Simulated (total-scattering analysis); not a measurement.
# Liquid CdTe: partial g(r) and coordination numbers

1000 atoms of liquid CdTe at 1800 K were simulated by classical molecular dynamics, Stillinger-Weber II-VI potential (Zhou et al., Phys. Rev. B 88, 085309 (2013)). The density is 6.23 g/cm³, the mean pressure 3.4 GPa at fixed volume. All curves are averages over 8.4 ps. How it was made: 1000 atoms placed at random at 6.23 g/cm³, melted at 2600 K for 8 ps, cooled at 100 K/ps. Whether it lies above its melting point isn't tested.

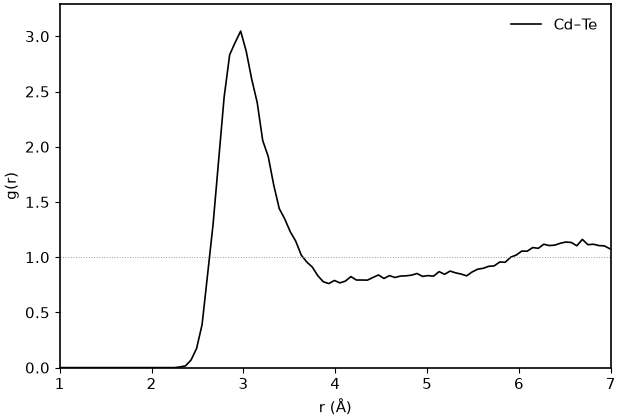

The Cd–Te curve has its first peak at 2.96 Å and its first minimum at 4.00 Å. Counting up to there gives 4.81 Te atoms around each Cd. g(r) doesn't fall to zero there (it stays at 0.77), so the count depends somewhat on where the shell is taken to end. Far out g(r) tends to 1, the average density: there is no long-range order. Te–Te and Cd–Cd are left out.

Cost of the run (LAMMPS, dynamics of 71193 steps in all, CdTe, 1000 atoms): 2.7 min of wall time on 1 thread of Arm Neoverse V1, shared host.
